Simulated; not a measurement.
**Geometry relaxation, with input and output: CuSbH3 (charge +1)**

System: CuSbH3, charge +1.
Method: RKS PBE-D4/def2-SVP.

Figures and captions count atoms from 1; the log counts them from 0 in places.

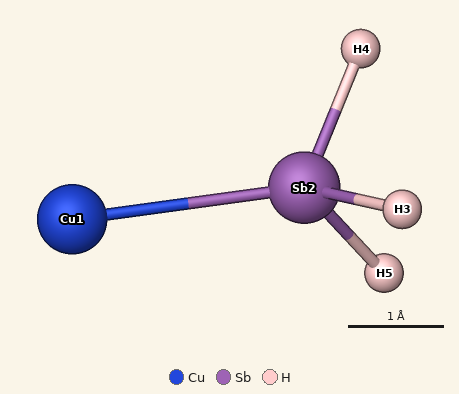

**Figure 1.** The structure as given in the input (ball-and-stick view, seen at a tilt; atoms are numbered from 1 in the order of the input). Sticks mark near contacts.

## Input file
```yaml
crystal:
  periodic: [false, false, false]
  atoms:
    - {symbol: Cu, position_ang: [1.708700, 0.636900, -1.692300]}
    - {symbol: Sb, position_ang: [0.003200, -0.000000, -0.002900]}
    - {symbol: H, position_ang: [-1.022500, 1.131200, 0.612200]}
    - {symbol: H, position_ang: [0.457400, -0.644800, 1.440900]}
    - {symbol: H, position_ang: [-1.146900, -1.123200, -0.357900]}
basis:
  gaussian: {orbitals: def2-SVP}
total_charge: 1
hamiltonian: {xc: pbe, dispersion: d4}
relax: {f_tol: 0.03, max_steps: 250}
```

Hardware: 4 threads of Intel Xeon, 15 GiB of memory available, shared host.

Launched with:
```bash
dft run in.yaml --threads 4 --pin off --events-out ev --progress --plain --max-ram 9574MiB
```

## The program's output
```
Functional definition: PBE
  name "PBE"
  cite "Perdew, Burke & Ernzerhof, Phys. Rev. Lett. 77, 3865 (1996) doi:10.1103/PhysRevLett.77.3865"
  parent pbe
  parameter kappa = 0.804
  parameter beta = 0.06672455060314922
  exchange = pbe_x(kappa = kappa, mu = beta*pi^2/3)
  correlation = pbe_c(beta = beta)
874 factors; their error is unknown
mean field evaluation 1: about -51189.8623 eV, gradient 1.0e2 eV
mean field evaluation 2: about -50227.0564 eV, gradient 3.2e2 eV
mean field evaluation 4: about -51202.1229 eV, gradient 4.7e1 eV
mean field evaluation 8: about -51206.0026 eV, gradient 1.2e0 eV
mean field evaluation 16: about -51205.9817 eV, gradient 1.9e-5 eV
mean field -51205.98165904 eV, -1881.7851173088 hartree, gradient 1.9e-5 eV, S^2 0.000000; 0 other end points of the search recorded, 0 dependent functions left out
the calculation of the forces begins
reference -51205.98172722 eV, -1881.7851198142 hartree; 27, 27 occupied and 45, 45 virtual orbitals, 874 factors
relax step   1: F+E_penalty+E_count = -51206.06041409 eV  Δ(F+E_penalty+E_count) = +0.000e0 eV  max|allowed force component| = 8.384e-1 eV/Å  Δτ_max = 0.0000 Å  (27 SCF iters, accepted)
these checks for a lower state are left out or cut short: starts, cluster_reference, orbital_swaps, neighbouring_geometries, increment
874 factors; their error is unknown
mean field -51206.04895217 eV, -1881.7875902857 hartree, gradient 1.8e-5 eV, S^2 0.000000; 0 other end points of the search recorded, 0 dependent functions left out
the calculation of the forces begins
reference -51206.04901962 eV, -1881.7875927646 hartree; 27, 27 occupied and 45, 45 virtual orbitals, 874 factors
relax step   2: F+E_penalty+E_count = -51206.12783020 eV  Δ(F+E_penalty+E_count) = -6.742e-2 eV  max|allowed force component| = 5.268e-1 eV/Å  Δτ_max = 0.1948 Å  (28 SCF iters, accepted)
these checks for a lower state are left out or cut short: starts, cluster_reference, orbital_swaps, neighbouring_geometries, increment
874 factors; their error is unknown
mean field -51206.09137278 eV, -1881.7891492145 hartree, gradient 1.5e-5 eV, S^2 0.000000; 0 other end points of the search recorded, 0 dependent functions left out
the calculation of the forces begins
reference -51206.09144230 eV, -1881.7891517691 hartree; 27, 27 occupied and 45, 45 virtual orbitals, 874 factors
relax step   3: F+E_penalty+E_count = -51206.17036318 eV  Δ(F+E_penalty+E_count) = -4.253e-2 eV  max|allowed force component| = 5.852e-1 eV/Å  Δτ_max = 0.0924 Å  (28 SCF iters, accepted)
these checks for a lower state are left out or cut short: starts, cluster_reference, orbital_swaps, neighbouring_geometries, increment
874 factors; their error is unknown
mean field evaluation 32: about -51206.1292 eV, gradient 3.0e0 eV
mean field -51206.10937826 eV, -1881.7898109037 hartree, gradient 2.2e-5 eV, S^2 0.000000; 0 other end points of the search recorded, 0 dependent functions left out
the calculation of the forces begins
reference -51206.10944663 eV, -1881.7898134162 hartree; 27, 27 occupied and 45, 45 virtual orbitals, 874 factors
relax step   4: F+E_penalty+E_count = -51206.18826284 eV  Δ(F+E_penalty+E_count) = -1.790e-2 eV  max|allowed force component| = 7.128e-2 eV/Å  Δτ_max = 0.0305 Å  (27 SCF iters, accepted)
these checks for a lower state are left out or cut short: starts, cluster_reference, orbital_swaps, neighbouring_geometries, increment
874 factors; their error is unknown
mean field -51206.10963978 eV, -1881.7898205141 hartree, gradient 2.2e-5 eV, S^2 0.000000; 0 other end points of the search recorded, 0 dependent functions left out
the calculation of the forces begins
reference -51206.10970801 eV, -1881.7898230217 hartree; 27, 27 occupied and 45, 45 virtual orbitals, 874 factors
relax step   5: F+E_penalty+E_count = -51206.18852535 eV  Δ(F+E_penalty+E_count) = -2.625e-4 eV  max|allowed force component| = 6.291e-3 eV/Å  Δτ_max = 0.0040 Å  (29 SCF iters, accepted)
```

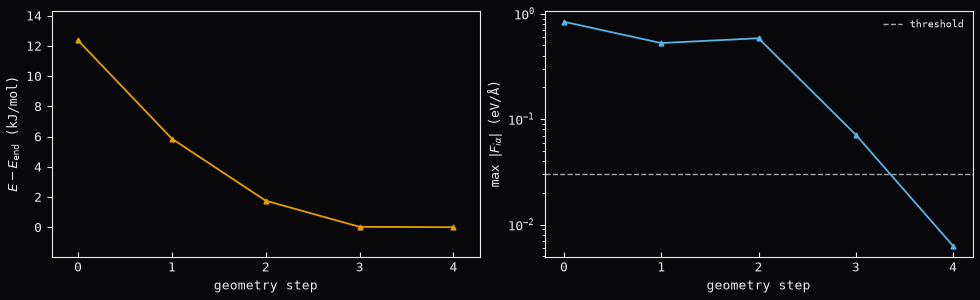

**Figure 2.** Progress of the relaxation, step by step (the first geometry is step 0 here and step 1 in the log).

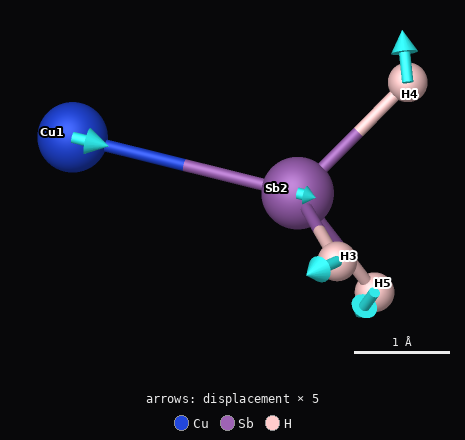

**Figure 3.** The starting structure with the displacements as teal arrows, magnified 5 times (ball-and-stick view, seen at a tilt). The two geometries are laid on each other by the best rigid fit. The largest moves after the best rigid fit, 0.11 Å, are those of H3, H4 and H5. By element the largest moves are H 0.11 Å, Cu 0.08 Å, Sb 0.04 Å. Distances before and after: Sb2–H3 1.646 → 1.699 Å, Cu1–Sb2 2.484 → 2.444 Å. Among the angles that change: H3–Sb2–H4 96.5° → 101.8°, Cu1–Sb2–H4 120.5° → 116.3°, Cu1–Sb2–H3 120.4° → 116.3°. Over 4 geometry steps the energy falls by 12.4 kJ/mol. The largest force component goes from 0.84 to 0.0063 eV/Å. (Atoms are counted from 1 in the order of the input.)

```
874 factors; their error is unknown
mean field -51206.10963978 eV, -1881.7898205141 hartree, gradient 2.7e-5 eV, S^2 0.000000; 1 other end points of the search recorded, 0 dependent functions left out
the calculation of the forces begins
reference -51206.10970801 eV, -1881.7898230217 hartree; 27, 27 occupied and 45, 45 virtual orbitals, 874 factors
Total energy: -51206.18859359 eV, -1881.7927220131 hartree
Atom 0 at     1.653537     0.615311    -1.637711 Å, force     0.000014    -0.000068     0.000020 eV/Å
Atom 1 at    -0.025134    -0.009343     0.024885 Å, force    -0.006291    -0.002144     0.006151 eV/Å
Atom 2 at    -1.029161     1.240585     0.588484 Å, force     0.002733    -0.001265    -0.002112 eV/Å
Atom 3 at     0.561488    -0.666960     1.477964 Å, force     0.000568     0.001370    -0.003394 eV/Å
Atom 4 at    -1.160830    -1.179493    -0.453622 Å, force     0.002976     0.002106    -0.000665 eV/Å
Dipole moment:     0.340291     0.126626    -0.337033 e Å
```

## Trajectory as extended XYZ (Å, eV, eV/Å), 5 frames, from step=1 to step=5
```
5
Properties=species:S:1:pos:R:3:forces:R:3 step=1 energy=-51206.06041
Cu    1.7087    0.6369   -1.6923   -0.1973  -0.0749   0.1956
Sb    0.0032    0.0000   -0.0029    0.6563   0.2549  -0.6727
H    -1.0225    1.1312    0.6122   -0.4580   0.8384   0.1845
H     0.4574   -0.6448    1.4409    0.5364  -0.3551   0.7537
H    -1.1469   -1.1232   -0.3579   -0.5374  -0.6634  -0.4611
5
Properties=species:S:1:pos:R:3:forces:R:3 step=2 energy=-51206.12783
Cu    1.6225    0.6044   -1.6072   -0.0061  -0.0030   0.0063
Sb   -0.0571   -0.0214    0.0567   -0.0545  -0.0219   0.0563
H    -1.0322    1.3207    0.5696    0.2002  -0.5268  -0.0378
H     0.6375   -0.6829    1.5045   -0.3893   0.1819  -0.3709
H    -1.1709   -1.2206   -0.5235    0.2496   0.3698   0.3461
5
Properties=species:S:1:pos:R:3:forces:R:3 step=3 energy=-51206.17036
Cu    1.6419    0.6110   -1.6262    0.3084   0.1147  -0.3054
Sb   -0.0014   -0.0005    0.0014   -0.5852  -0.2177   0.5796
H    -1.0305    1.2311    0.5922    0.1225  -0.0556  -0.0945
H     0.5514   -0.6659    1.4768    0.0235   0.0633  -0.1500
H    -1.1615   -1.1756   -0.4442    0.1308   0.0952  -0.0296
5
Properties=species:S:1:pos:R:3:forces:R:3 step=4 energy=-51206.18826
Cu    1.6528    0.6151   -1.6370    0.0272   0.0099  -0.0268
Sb   -0.0224   -0.0084    0.0222   -0.0713  -0.0259   0.0703
H    -1.0296    1.2399    0.5891    0.0210  -0.0135  -0.0151
H     0.5604   -0.6671    1.4784    0.0003   0.0114  -0.0268
H    -1.1613   -1.1794   -0.4526    0.0228   0.0182  -0.0015
5
Properties=species:S:1:pos:R:3:forces:R:3 step=5 energy=-51206.18852
Cu    1.6535    0.6153   -1.6377    0.0000  -0.0001   0.0000
Sb   -0.0251   -0.0093    0.0249   -0.0063  -0.0021   0.0062
H    -1.0292    1.2406    0.5885    0.0027  -0.0013  -0.0021
H     0.5615   -0.6670    1.4780    0.0006   0.0014  -0.0034
H    -1.1608   -1.1795   -0.4536    0.0030   0.0021  -0.0007
```

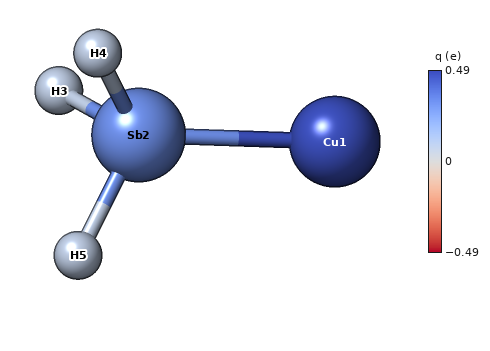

**Figure 4.** Mulliken charges, as the colour of each atom (ball-and-stick view, seen at a tilt; atoms are numbered from 1 in the order of the input; Mulliken charges depend strongly on the basis). By element: Cu +0.47, Sb +0.31 and H +0.07 e.

## Summary

| quantity | value |
| --- | --- |
| outcome | converged |
| total energy | −51206.1886 eV |
| mean-field energy | −51206.1097 eV |
| dispersion energy | −0.0789 eV |
| SCF solution under orbital rotations | stable |
| largest force (length of the vector) at the end | 0.009 eV/Å |
| wall time | 2.9 s (CPU time 9.5 s) |
| peak memory | 0.16 GiB |
